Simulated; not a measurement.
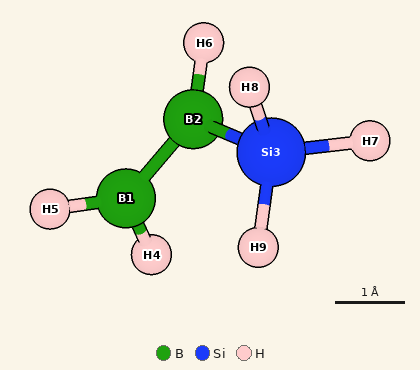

Figure 1. The input geometry (ball-and-stick view, seen at a tilt; atoms are numbered from 1 in the order of the input). Bond lengths as drawn: B–B 1.61 Å, B–H 1.20 Å, B–Si 2.03 Å and H–Si 1.49 Å.

# B$_{2}$SiH$_{6}$: single-point calculation

B$_{2}$SiH$_{6}$, multiplicity 5, computed with UKS B3LYP5/6-31G*.

Some settings of this run were made unusual or wrong on purpose. The geometry comes from this level: PBE0-D4/def2-TZVP. Figures and captions count atoms from 1; the log counts them from 0 in places.

## What the program printed
```
Functional definition: B3LYP5
  name "B3LYP5"
  cite "Stephens, Devlin, Chabalowski & Frisch, J. Phys. Chem. 98, 11623 (1994) doi:10.1021/j100096a001"
  cite "Becke, Phys. Rev. A 38, 3098 (1988) doi:10.1103/PhysRevA.38.3098"
  cite "Lee, Yang & Parr, Phys. Rev. B 37, 785 (1988) doi:10.1103/PhysRevB.37.785"
  cite "Vosko, Wilk & Nusair, Can. J. Phys. 58, 1200 (1980) doi:10.1139/p80-159"
  parameter a0 = 0.2
  parameter ax = 0.72
  parameter ac = 0.81
  exchange = (1 - a0 - ax)*slater_x + ax*b88_x + a0*exact_x
  correlation = (1 - ac)*vwn5_c + ac*lyp_c
639 factors; integrals over basis functions are off by at most 7.5e-4 eV
mean field evaluation 1: about -9310.1901 eV, gradient 2.2e1 eV
mean field evaluation 2: about -9284.5288 eV, gradient 4.7e1 eV
mean field evaluation 4: about -9314.7219 eV, gradient 4.0e0 eV
mean field evaluation 8: about -9315.0589 eV, gradient 2.4e-1 eV
mean field evaluation 16: about -9315.0598 eV, gradient 6.4e-4 eV
mean field evaluation 32: about -9315.0598 eV, gradient 7.3e-7 eV
mean field -9315.05980385 eV, -342.3221338173 hartree, gradient 7.3e-7 eV, S^2 6.004770; 3 other end points of the search recorded, 0 dependent functions left out
the calculation of the forces begins
reference -9315.06004937 eV, -342.3221428397 hartree; 17, 13 occupied and 44, 48 virtual orbitals, 639 factors
Total energy: -9315.06004937 eV, -342.3221428397 hartree
Atom 0 at    -1.223492     0.956186    -0.749963 Å, force    -4.512425     1.342526    -0.685737 eV/Å
Atom 1 at     0.327521     0.568608    -0.579942 Å, force     0.881836    -0.284370     0.151055 eV/Å
Atom 2 at     0.742637    -0.902988     0.748655 Å, force     1.278950    -1.013237     0.793979 eV/Å
Atom 3 at    -1.939692     0.375726    -1.519536 Å, force     0.640068    -0.843931    -0.591192 eV/Å
Atom 4 at    -1.755695     1.764263    -0.038719 Å, force     0.811417     0.443171     0.779206 eV/Å
Atom 5 at     1.280647     1.033506    -1.134736 Å, force     1.081607     0.004534    -0.139084 eV/Å
Atom 6 at     1.445531    -2.005386     0.033436 Å, force     0.080018    -0.079781    -0.056525 eV/Å
Atom 7 at     1.656729    -0.356483     1.791138 Å, force     0.094786     0.040693     0.072227 eV/Å
Atom 8 at    -0.445686    -1.479731     1.432468 Å, force    -0.356257     0.390395    -0.323929 eV/Å
Dipole moment:     0.421684    -0.367509     0.291315 e Å
```

The run was set up as follows.

## Input
```yaml
crystal:
  periodic: [false, false, false]
  atoms:
    - {symbol: B, position_ang: [-1.223492, 0.956186, -0.749963]}
    - {symbol: B, position_ang: [0.327521, 0.568608, -0.579942]}
    - {symbol: Si, position_ang: [0.742637, -0.902988, 0.748655]}
    - {symbol: H, position_ang: [-1.939692, 0.375726, -1.519536]}
    - {symbol: H, position_ang: [-1.755695, 1.764263, -0.038719]}
    - {symbol: H, position_ang: [1.280647, 1.033506, -1.134736]}
    - {symbol: H, position_ang: [1.445531, -2.005386, 0.033436]}
    - {symbol: H, position_ang: [1.656729, -0.356483, 1.791138]}
    - {symbol: H, position_ang: [-0.445686, -1.479731, 1.432468]}
basis:
  gaussian: {orbitals: "6-31G*"}
magnetization: {spin_polarized: true, initial_magnetization: 4}
hamiltonian: {xc: {name: B3LYP5}}
output: {forces: true}
```

Command:
```bash
dft run in.yaml --threads 2 --pin off --events-out ev --progress --plain --max-ram 4352MiB
```

## Outcome

- outcome: converged
- total energy: −9315.0600 eV
- ⟨S²⟩: 6.005
- SCF solution under orbital rotations: stable
- largest force (length of the vector): 4.758 eV/Å
- dipole moment: 3.03 D
- hardware: 2 threads of INTEL XEON PLATINUM @ 2.10GHz, 23 GiB of memory available, shared host
- wall time: 3.1 s (CPU time 5.9 s)
- peak memory: 0.35 GiB

This input holds a deliberate fault: spin. The program still converged; that alone doesn't make its numbers results for the intended system.

Hardware: 2 threads of Intel Xeon Platinum 8581C. The machine was shared, and the program was a development build.
